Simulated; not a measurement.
## Run report: BaO, single-point calculation

The run: single-point calculation of BaO (4 atoms in the cell). Method and program: DFT PBE, scalar-relativistic, plane waves, PAW, no spin polarisation.

The structure derives from a Materials Project entry. Figures and captions count atoms from 1; the log counts them from 0 in places.

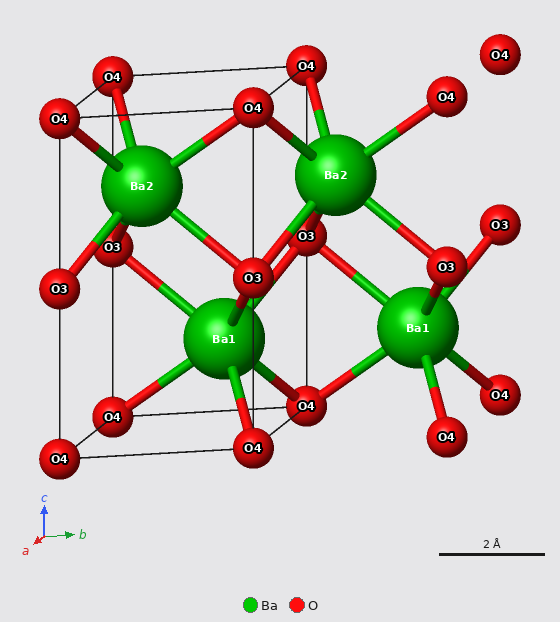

Figure 1. The structure as given in the input (ball-and-stick view of the cell of the calculation, repeated 1 × 2 × 1, seen slightly off an axis; atoms are numbered from 1 in the order of the input).

## Input
```yaml
crystal:
  lattice:
    - [3.8186334614, 0.0, 0.0]
    - [-1.9093167307, 3.3070335853, 0.0]
    - [0.0, 0.0, 6.65419919]
  atoms:
    - { symbol: Ba, position: [0.33333333, 0.66666667, 0.25] }
    - { symbol: Ba, position: [0.66666667, 0.33333333, 0.75] }
    - { symbol: O, position: [0.0, 0.0, 0.5] }
    - { symbol: O, position: [0.0, 0.0, 0.0] }
basis:
  ecutwfc: 420
kpoints:
  mp_grid: { grid: [9, 9, 4] }
hamiltonian:
  xc: pbe
scf:
  occupations: { method: gaussian, width: 0.02 }
output:
  forces: true
  stress: true
  eigenvalues: true
  populations: true
```

Launched with:
```bash
dft run input.yaml --threads 1 --pin off --max-ram 2560MiB --backend cpu --events-out ev --progress --plain --runs-dir out
```

## The program's output
```
Engine: dft, aarch64-unknown-linux-gnu
Pseudopotentials: kind: paw
Pseudopotential: Ba, paw, valence charge 10, recommended cutoff 420 eV (normal), Ba.paw
Pseudopotential: O, paw, valence charge 6, recommended cutoff 420 eV (normal), O.paw
Functional definition: PBE
  parameter kappa = 0.804
  parameter beta = 0.06672455060314922
  exchange = pbe_x(kappa = kappa, mu = beta*pi^2/3)
  correlation = pbe_c(beta = beta)
Crystal: 4 atoms, lattice volume = 84.032 Å³
Basis set: ecut = 420 eV, 1631 PW (Γ), exchange–correlation on 54×54×90 points (8 copies of the dense FFT grid, shifted against one another)
Bands: 20, of which v1, the nominal top of the filled ones, is band 16 counted from 1 (15 counted from 0)
Symmetry: 24 space group operations
Space group: P63/mmc (ITA 194), of the structure as read, at distance tolerance 4.4e-5 Å
k-points: 36 of 324
Non-local potential: Ba, projectors of the file, l = 0: 3, l = 1: 2, l = 2: 2, l = 3: 2
Non-local potential: O, projectors of the file, l = 0: 2, l = 1: 2, l = 2: 1
PAW form: soft (Blöchl's): semilocal exchange-correlation on the pseudo side does not see the compensation charge
PAW one-centre angular grid: Ba, 194 points (default); XC on 64 Gauss nodes
PAW one-centre angular grid: O, 110 points (default); XC on 64 Gauss nodes
Initial density: superposition of atomic densities (neutral atoms: chi_scale 0, normalization atom), corrected by the library's trained network
Initial wavefunctions: pseudopotential atomic-orbital guess
Functional: x = pbe(κ = 0.804, μ = 0.2195149727645171), c = pbe(β = 0.06672455060314922)
SCF iter   1: F=—  HF=-13039.001737 eV  |F-HF|=—  |Δ(HF+E_count)|=         —  Δρ=2.80e-3  dr2=4.17e-3  ethr=1.77e-3  ⟨swp⟩=7.0  Hψ=4196  notcnv=0
preconditioner: auto → Resta (q_TF=auto, 2.323 Å⁻¹)  ε∞=4.2  [insulator: Δε(μ)=2.559 eV  Ē_g=11.970 eV  σ=0.020 eV  W_gap=1.00  n_scr=22 (ndim 8)  ℏωp=21.4 eV  f_vac=0.000  D(μ)=0.00/eV (n_scr^D=0)  ε∞_Penn≈4.2]
SCF iter   2: F=—  HF=-13039.002249 eV  |F-HF|=—  |Δ(HF+E_count)|=   5.12e-4  Δρ=1.83e-3  dr2=1.81e-3  ethr=1.30e-5  ⟨swp⟩=2.1  Hψ=1520  notcnv=0
SCF iter   3: F=—  HF=-13039.002086 eV  |F-HF|=—  |Δ(HF+E_count)|=   1.63e-4  Δρ=8.03e-4  dr2=2.26e-4  ethr=5.65e-6  ⟨swp⟩=2.0  Hψ=1010  notcnv=0
SCF iter   4: F=—  HF=-13039.002235 eV  |F-HF|=—  |Δ(HF+E_count)|=   1.48e-4  Δρ=2.11e-4  dr2=4.02e-5  ethr=7.07e-7  ⟨swp⟩=2.0  Hψ=1285  notcnv=0
SCF iter   5: F=—  HF=-13039.002252 eV  |F-HF|=—  |Δ(HF+E_count)|=   1.70e-5  Δρ=2.81e-5  dr2=7.46e-7  ethr=1.26e-7  ⟨swp⟩=2.0  Hψ=946  notcnv=0
SCF iter   6: F=-13039.002253 eV  HF=-13039.002253 eV  |F-HF|=2.04e-9  |Δ(HF+E_count)|=   6.80e-7  Δρ=6.08e-6  dr2=3.02e-8  ethr=3.13e-10  ⟨swp⟩=7.1  Hψ=3745  notcnv=0
SCF 1 converged in 6 iterations: F = -13039.002253 eV  dr2 = 3.02e-8
  greatest PAW one-centre occupation: 0.955 electrons in one spin orbital (limit 2), on the Ba atom at site 1 (counted from 0), in its partial waves of l = 0
SCF converged after 6 iterations
Free energy (F): -13039.002253 eV
Harris-Foulkes:  -13039.002253 eV  (|F-HF|=2.04e-9)
Internal energy: -13039.002253 eV  (E = F + TS)
E sigma→0 (E₀):  -13039.002253 eV
Fermi energy:    10.025159 eV
--- Per-component energies (eV) ---
  E_band       = -25.050847
  E_kinetic    = 689.302664
  E_local      = -1119.957640  (includes V_loc(G=0)·N_el)
  E_nonlocal   = 210.094427
  E_hartree    = 401.050614
  E_xc         = -487.824870
  E_vxc        = -464.956971  (∫ρ·V_xc dr)
  E_paw        = -10766.785483  (= ΣΔE_a)
  E_vpaw       = -141.643346  (= ΣTr[D̂ρ^β])
  E_aug_tail   = 0.004783  (compensation charges beyond the density's cutoff)
  E_ewald      = -1964.886748
  E_smearing   = -0.000000  (= −TS)
  E_closure    = 0.000000  (closes the sum)
  Σ components = -13039.002253   (vs F -13039.002253, Δ=0.00e0)
--- Forces (eV/Å), atoms counted from 1 ---
  atom   1  Ba     0.00000000     0.00000000     0.00000000
  atom   2  Ba     0.00000000    -0.00000000     0.00000000
  atom   3  O      0.00000000    -0.00000000     0.00000000
  atom   4  O      0.00000000    -0.00000000     0.00000000
  max |Σ_I F_I| component: 5.78e-19 eV/Å
--- Stress (GPa, compression-positive) ---
       -0.299160       0.000000       0.000000
       -0.000000      -0.299160       0.000000
        0.000000       0.000000      -0.383313
  P = ⅓ Tr σ = -0.3272 GPa (-3.272 kbar)
--- Band table (eV; the first three rows and the last of 36) ---
  k-point 0: bands = ["-17.1346", "-16.9158", "-7.0187", "-6.3012", "-1.6823", "-1.6607", "-1.6607", "-1.6128", "-1.5805", "-1.5805", "6.6938", "7.8092", "7.8092", "7.8861", "7.8861", "8.7482", "11.9254", "12.5724", "12.9576", "13.9786"]
  k-point 1: bands = ["-17.1038", "-16.9492", "-6.9134", "-6.4058", "-1.6817", "-1.6488", "-1.6488", "-1.6317", "-1.5921", "-1.5921", "6.9219", "7.8065", "7.8065", "7.8608", "7.8608", "8.3233", "12.3718", "12.6607", "13.2181", "14.2170"]
  k-point 2: bands = ["-17.0277", "-17.0277", "-6.6593", "-6.6593", "-1.6658", "-1.6658", "-1.6203", "-1.6203", "-1.6203", "-1.6203", "7.5402", "7.5402", "7.8197", "7.8197", "7.8197", "7.8197", "12.7716", "12.7716", "14.3207", "14.3207"]
  k-point 35: bands = ["-16.7892", "-16.7892", "-6.7219", "-6.7219", "-2.8791", "-2.8791", "-2.0449", "-2.0449", "-1.8568", "-1.8568", "6.9477", "6.9477", "7.9264", "7.9264", "8.6746", "8.6746", "13.4000", "13.4000", "14.1178", "14.1178"]
--- Löwdin populations: 4 sites ---
  site symbol       q [e]
     0     Ba      8.2797
     1     Ba      8.2797
     2      O      7.3286
     3      O      7.3286
  spilling = 0.024479 (of n_electrons = 32.000000)
```

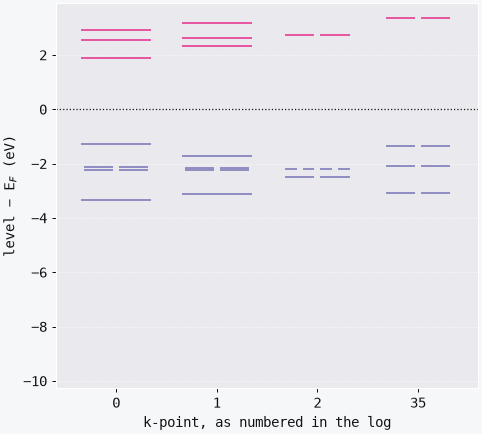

Figure 2. Kohn–Sham levels near the Fermi level (dotted) at the few k-points that the log prints; levels within 0.02 eV of each other stand side by side. Among these points the highest filled and lowest empty levels are 3.18 eV apart; the gap on the full mesh, 2.55 eV, has an edge at a point that isn't printed.

## Results in brief

| quantity | value |
| --- | --- |
| outcome | converged |
| space group (tolerance 0.01 Å) | P6₃/mmc (194) |
| electrons treated | 32 |
| free energy | −13039.0023 eV |
| Fermi energy | 10.025 eV |
| gap on the k-point mesh | 2.55 eV |
| pressure | −0.33 GPa |
| largest force (length of the vector) | under 0.001 eV/Å |
| hardware | 1 thread of Arm Neoverse V2, 112 GiB of memory available, shared host |
| wall time | 3.7 s |
| peak memory | 0.35 GiB |
